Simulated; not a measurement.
# A convergence test on KI (Fm-3m): k mesh of the hybrid

Aim: see how gap, energy and time of KI (Fm-3m) follow the k mesh of the hybrid.

Method: DFT, HSE06, plane waves, PAW, in the unnamed code.

## (1) The starting structure

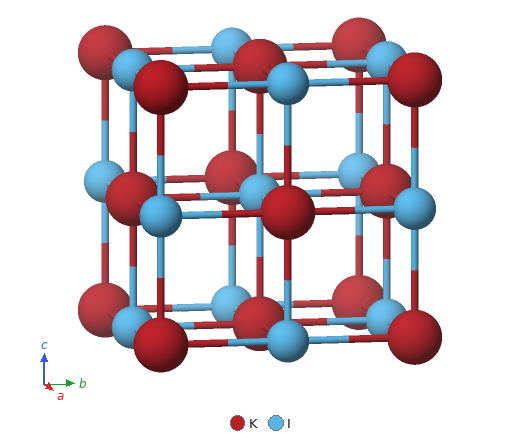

The starting structure, seen slightly off an axis (potassium red, iodine blue). This picture shows the conventional cell, with its axes. Some periodic images of atoms are drawn too.

The cell and positions come from the Crystallography Open Database and are kept as given unless a step says otherwise. Spin-orbit coupling is left out unless a step names it. The default PAW set here is soft_2. Its files were made with PBE.

## (2) k mesh of the hybrid: 2×2×2

The input, input.yaml:

```yaml
crystal:
  lattice:
    - [0.0, 3.532775, 3.532775]
    - [3.532775, 0.0, 3.532775]
    - [3.532775, 3.532775, 0.0]
  atoms:
    - { symbol: K, position: [0.0, 0.0, 0.0] }
    - { symbol: I, position: [0.5, 0.5, 0.5] }
kpoints:
  mp_grid: { grid: [2, 2, 2] }
  band_path:
    path:
      - [0.0, 0.0, 0.0]
      - [0.5, 0.0, 0.5]
      - [0.625, 0.25, 0.625]
      - [0.375, 0.375, 0.75]
      - [0.5, 0.5, 0.5]
      - [0.5, 0.25, 0.75]
    npoints: 1
hamiltonian:
  xc: hse06
scf:
  occupations: { method: fixed }
  n_extra_bands: 4
output:
  eigenvalues: true
```

Started as:

```bash
dft run input.yaml --threads 3 --pin off --max-ram 92160MiB --backend cuda --events-out ev --progress --plain --runs-dir out --devices 1 --max-vram 13GiB
```

Numbers of over 12 decimals in the logs are rounded to 6 here.

The program printed:

```text
scf.n_extra_bands = 4 over 13 filled bands (N_el = 26.0): the run solves 17 bands
exact exchange: scf.exx.singularity resolves to wigner_seitz, which cuts the screened interaction at the faces of the exchange supercell's Wigner-Seitz cell, so that each pair interacts once, at the shortest of its separations (the periodic images that this leaves out come, for a point-like exchange hole, to about 0.014 eV on a filled level). The cut falls within the interaction's reach, and what an exchange supercel [...]
GPUs: using 1 of 1 available (devices: 1).
Engine: dft, x86_64-unknown-linux-gnu
Pseudopotentials: kind: paw
Pseudopotential: K, paw, valence charge 9, recommended cutoff 420 eV (normal), K.paw
Pseudopotential: I, paw, valence charge 17, recommended cutoff 420 eV (normal), I.paw
Functional definition: HSE06
  parameter a = 0.25
  parameter omega = 0.11/bohr
  exchange = pbe_x - a*pbe_x_sr(omega) + a*exact_x_sr(omega)
  correlation = pbe_c
davidson cushion auto → on  (no smearing: the cushion is to keep the highest requested band from converging to the state above it; pin scf.eigensolver.cushion to override)
device memory: the entry about to start is reckoned to put 1.1 GiB on a device that reports 56.0 GiB free (of which the cap on the GPU budget leaves the run 13.0 GiB)
GPU FFT provider: cuFFT
GPU libraries: cuBLAS 13.8.2, cuFFT 12.4.0, cuSOLVER 12.3.4
Crystal: 2 atoms, lattice volume = 88.182 Å³
Basis set: ecut = 420 eV, 1759 PW (Γ)
Bands: 17, of which v1, the nominal top of the filled ones, is band 13 counted from 1 (12 counted from 0)
Symmetry: 48 space group operations
Space group: Fm-3m (ITA 225), of the structure as read, at distance tolerance 4.5e-5 Å
k-points: 3 of 8
Non-local potential: K, projectors of the file, l = 0: 3, l = 1: 2, l = 2: 2
Non-local potential: I, projectors of the file, l = 0: 2, l = 1: 2, l = 2: 2, l = 3: 2
PAW form: soft (Blöchl's): semilocal exchange-correlation on the pseudo side does not see the compensation charge
PAW frozen core: K, regenerated for the run's functional, and the local potential with it (the file was generated under x = pbe(κ = 0.804, μ = 0.219515), c = pbe(β = 0.066725))
PAW frozen core: I, regenerated for the run's functional, and the local potential with it (the file was generated under x = pbe(κ = 0.804, μ = 0.219515), c = pbe(β = 0.066725))
PAW one-centre angular grid: K, 110 points (default); XC on 64 Gauss nodes
PAW one-centre angular grid: I, 590 points (default); XC on 96 Gauss nodes
Initial density: superposition of atomic densities (neutral atoms: chi_scale 0, normalization atom), corrected by the library's trained network
Initial wavefunctions: pseudopotential atomic-orbital guess
GPU buffer pool allocated for 46656 grid points (all kernels)
GPU transforms: local potential and band sums: pruned to the plane-wave sphere, on 36×36×36
Functional: x = pbe(κ = 0.804, μ = 0.219515), c = pbe(β = 0.066725), warm-up for x = pbe(κ = 0.804, μ = 0.219515) + 0.25 (exact − pbe) at short range (hse, ω = 0.207870 Å⁻¹), c = pbe(β = 0.066725); HSE06 as pw.x's `hse` composes it (authors' and Libxc's form: `xc: wpbeh`)
SCF iter   1: F=—  HF=-9053.540795 eV  |F-HF|=—  |Δ(HF+E_count)|=         —  Δρ=1.49e-3  dr2=5.70e-3  ethr=1.77e-3  ⟨swp⟩=14.0  Hψ=264  notcnv=0
preconditioner: auto → none  [insulator: Δε(μ)=3.959 eV  Ē_g=13.924 eV  n_scr=14 (ndim 8)  ℏωp=14.8 eV  f_vac=0.139]
iter 2 solved again at ethr=1.15e-6 eV; its pass at ethr=2.19e-5 eV (dr2=3.00e-4 eV) is discarded
SCF iter   2: F=-9053.540402 eV  HF=-9053.540210 eV  |F-HF|=1.92e-4  |Δ(HF+E_count)|=   5.85e-4  Δρ=4.85e-4  dr2=2.97e-4  ethr=1.15e-6  ⟨swp⟩=3.7  Hψ=298  notcnv=0  defer=2
SCF 1 stopped early in 2 iterations: F = -9053.540402 eV  dr2 = 2.97e-4
  greatest PAW one-centre occupation: 0.999 electrons in one spin orbital (limit 2), on the I atom at site 1 (counted from 0), in its partial waves of l = 2
[...]
Frozen-core exchange: fock
SCF iter   1: F=—  HF=-9059.287562 eV  |F-HF|=—  |Δ(HF+E_count)|=         —  Δρ=1.82e-3  dr2=3.22e-3  ethr=1.14e-5  ⟨swp⟩=7.7  Hψ=237  notcnv=0
preconditioner: auto → none  [insulator: Δε(μ)=4.971 eV  Ē_g=15.550 eV  n_scr=14 (ndim 8)  ℏωp=14.8 eV  f_vac=0.148]
SCF iter   2: F=—  HF=-9059.287373 eV  |F-HF|=—  |Δ(HF+E_count)|=   1.89e-4  Δρ=8.50e-4  dr2=6.50e-4  ethr=1.13e-5  ⟨swp⟩=3.3  Hψ=130  notcnv=0
SCF iter   3: F=—  HF=-9059.289627 eV  |F-HF|=—  |Δ(HF+E_count)|=   2.25e-3  Δρ=2.53e-4  dr2=6.50e-5  ethr=1.91e-6  ⟨swp⟩=5.0  Hψ=170  notcnv=0
SCF iter   4: F=—  HF=-9059.289629 eV  |F-HF|=—  |Δ(HF+E_count)|=   2.74e-6  Δρ=5.49e-5  dr2=3.17e-6  ethr=2.31e-7  ⟨swp⟩=4.0  Hψ=144  notcnv=0
SCF iter   5: F=-9059.289657 eV  HF=-9059.289657 eV  |F-HF|=8.39e-8  |Δ(HF+E_count)|=   2.75e-5  Δρ=2.86e-5  dr2=4.42e-7  ethr=4.72e-9  ⟨swp⟩=6.7  Hψ=195  notcnv=0  defer=5
SCF 2 stopped early in 5 iterations: F = -9059.289657 eV  dr2 = 4.42e-7
hybrid outer 1: dexx = +2.378e-3 eV, tail = 7.16e-6 eV
GPU FFT provider: cuFFT
GPU libraries: cuBLAS 13.8.2, cuFFT 12.4.0, cuSOLVER 12.3.4
GPU buffer pool allocated for 46656 grid points (all kernels)
GPU transforms: local potential and band sums: pruned to the plane-wave sphere, on 36×36×36
Exchange kernel: α = 0.2500, screened, ω = 0.2079 Å⁻¹, Wigner–Seitz truncation, v(0) = 857.5543 eV·Å³, q-mesh 2×2×2, nearest image of the exchange supercell L = 9.99 Å, pair-density grid 18×18×18, without the augmentation charges, whose exchange is taken in its separable form by FFT convolution over the k-point mesh (sized by the pseudopotential files, 30×30×30 at the most), smooth part of the exact exchange by density-matrix convolution in up to 395.9 MiB of GPU memory as planned if the GPU has room (build and FFT work areas not counted)
Frozen-core exchange: fock
SCF iter   1: F=—  HF=-9059.289651 eV  |F-HF|=—  |Δ(HF+E_count)|=         —  Δρ=2.81e-5  dr2=3.99e-7  ethr=1.38e-7  ⟨swp⟩=3.3  Hψ=129  notcnv=0
preconditioner: auto → none  [insulator: Δε(μ)=4.986 eV  Ē_g=15.564 eV  n_scr=14 (ndim 8)  ℏωp=14.8 eV  f_vac=0.167]
SCF iter   2: F=-9059.289651 eV  HF=-9059.289651 eV  |F-HF|=1.08e-8  |Δ(HF+E_count)|=   1.37e-7  Δρ=1.12e-5  dr2=4.23e-8  ethr=1.42e-9  ⟨swp⟩=4.7  Hψ=159  notcnv=0
SCF 3 converged in 2 iterations: F = -9059.289651 eV  dr2 = 4.23e-8
hybrid outer 2: dexx = +6.430e-8 eV, tail = 9.39e-8 eV, Δε = 2.16e-3 eV (about 3.27e-4 eV left of the loop's levels)
the search or the solves at the SCF's close seem to have found levels that the self-consistency loop had missed (the run counts 1). By its estimate they hold under 1e-12 electrons; where the run keeps them, the occupations were computed again with them
device memory: the entry about to start is reckoned to put 0.4 GiB on a device that reports 48.4 GiB free (of which the cap on the GPU budget leaves the run 13.0 GiB)
NSCF: frozen V_eff on 6 k-points
hybrid SCF converged: 2 outer / 7 inner (+2 warm-up), last move |dexx| = 6.43e-8 eV, tail = 9.39e-8 eV
Stability not checked: this state was not tested for a lower state beside it, because the functional holds exact exchange (a hybrid, or Hartree-Fock), whose exchange loop this test does not read (fock_operator; see scf.lower_state_search)
Free energy (F): -9059.289651 eV
Frozen-core exchange: fock
Harris-Foulkes:  -9059.289651 eV  (|F-HF|=1.08e-8)
Internal energy: -9059.289651 eV  (E = F + TS)
E sigma→0 (E₀):  -9059.289651 eV
Fermi energy:    1.605803 eV
--- Per-component energies (eV) ---
  E_band       = -573.266354
  E_kinetic    = 443.645654
  E_local      = -2832.103191  (includes V_loc(G=0)·N_el)
  E_nonlocal   = -77.567022
  E_hartree    = 1344.217370
  E_xc         = -211.618634
  E_vxc        = -234.260582  (∫ρ·V_xc dr)
  E_exx        = -74.401453  (= α·E_x^exact, valence–valence)
  E_paw        = -5582.531364  (= ΣΔE_a)
  E_vpaw       = -412.607704  (= ΣTr[D̂ρ^β])
  E_aug_tail   = -0.000005  (compensation charges beyond the density's cutoff)
  E_ewald      = -2068.432357
  E_core_change = -0.498648  (= ΣΔE_core)
  E_smearing   = -0.000000  (= −TS)
  E_closure    = 0.000000  (closes the sum)
  Σ components = -9059.289651   (vs F -9059.289651, Δ=-1.82e-12)
--- Band table (eV) ---
  k-point 0: bands = [... 9 lower, -9.7213, 1.6058, 1.6058, 1.6058, 6.5913, 9.2210, 9.2210, 9.2210]
  k-point 1: bands = [... 9 lower, -9.4169, 0.2421, 1.2590, 1.2590, 8.1127, 10.5049, 10.8409, 10.8409]
  k-point 2: bands = [... 9 lower, -9.5608, 0.5641, 1.2204, 1.2204, 7.5323, 8.4254, 11.0362, 11.5246]
```

The job ended after 15 s (1 × NVIDIA H100 80GB HBM3 (shared by 6 runs) with 3 threads of AMD EPYC 7R13 (Zen 3), shared host; peak memory 0.99 GiB).

This step gave:

```yaml
gap: 4.986 eV
valence_top_at: Γ
conduction_bottom_at: Γ
least_direct_gap: 4.986 eV
exact_exchange_fraction: 0.25
```

The gap is direct, at Γ.

## (3) k mesh of the hybrid: 4×4×4

input.yaml: that of step 2 with these lines changed.

```diff
@@ -9,3 +9,3 @@
 kpoints:
-  mp_grid: { grid: [2, 2, 2] }
+  mp_grid: { grid: [4, 4, 4] }
   band_path:
```

The program printed:

```text
[...]
GPUs: using 1 of 1 available (devices: 1).
[...]
GPU FFT provider: cuFFT
GPU libraries: cuBLAS 13.8.2, cuFFT 12.4.0, cuSOLVER 12.3.4
Crystal: 2 atoms, lattice volume = 88.182 Å³
Basis set: ecut = 420 eV, 1759 PW (Γ)
Bands: 17, of which v1, the nominal top of the filled ones, is band 13 counted from 1 (12 counted from 0)
Symmetry: 48 space group operations
[...]
k-points: 8 of 64
[...]
Internal energy: -9059.425834 eV  (E = F + TS)
E sigma→0 (E₀):  -9059.425834 eV
Fermi energy:    1.550692 eV
[...]
--- Band table (eV; the first three rows and the last of 8) ---
  k-point 0: bands = [... 9 lower, -9.8259, 1.5507, 1.5507, 1.5507, 6.5163, 9.1919, 9.1919, 9.1919]
  k-point 1: bands = [... 9 lower, -9.6616, 0.7638, 1.3682, 1.3682, 7.6203, 9.2174, 9.8337, 9.8337]
  k-point 2: bands = [... 9 lower, -9.5064, 0.1575, 1.2006, 1.2006, 8.0447, 10.4561, 10.8020, 10.8020]
  k-point 7: bands = [... 9 lower, -9.5910, 0.7747, 0.7747, 0.9221, 9.0858, 9.0858, 9.3093, 11.0037]
[key lines of the parts left out:]
Free energy (F): -9059.425834 eV
```

It took 13 s on 1 × NVIDIA H100 80GB HBM3 (shared by 6 runs) with 3 threads; peak memory 1 GiB.

Numbers from this step:

| Quantity | Value |
| --- | --- |
| gap | 4.966 eV |
| valence top at | Γ |
| conduction bottom at | Γ |
| least direct gap | 4.966 eV |

The gap is 4.966 eV, −0.020 eV from the run before at this level.

## (4) The series

Differences are against the last row; a negative gap means that bands overlap, and a run with a band path holds that path's time. Times are wall times on 1 × NVIDIA H100 80GB HBM3 (shared by 6 runs) with 3 threads of AMD EPYC 7R13 (Zen 3), shared host, good to a factor of about two.

```tsv
k mesh of the hybrid	gap (eV)	direct gap (eV)	gap error (eV)	energy error (meV/atom)	irreducible k	time
2×2×2	4.986	4.986	+0.020	+68.1	3	15 s
4×4×4	4.966	4.966	+0.000	+0.0	8	13 s
```

## (5) Outcome

```
2×2×2 : 4.986 eV
4×4×4 : 4.966 eV
```

**Reading.** The gap holds to 0.02 eV from 2×2×2 on, the cheapest setting tried. At 2×2×2 the gap is off by +0.020 eV and the energy by +68 meV/atom. The gap is read over the mesh and added points near the edges, so meshes differ mainly through the density and, for a hybrid, the exchange operator.

[Paths, hosts, dates, memory and timing lines, banners, echoed tables and standing remarks are left out of the program output.]

[Logs are printed without paths, hosts, clocks, repeated set-up lines and the standing remarks that a program may print on its own settings, such as how far it seeks lower states.]

[Runs of the session that timed out or met a known fault of the program may be left out.]

[Cells called generated may have been cut or substituted from an entry of the Crystallography Open Database or the Materials Project.]

[Hosts, paths, dates, database ids (printed as entryN), source tags and the programs' standing remarks are cut or masked in the printed files.]
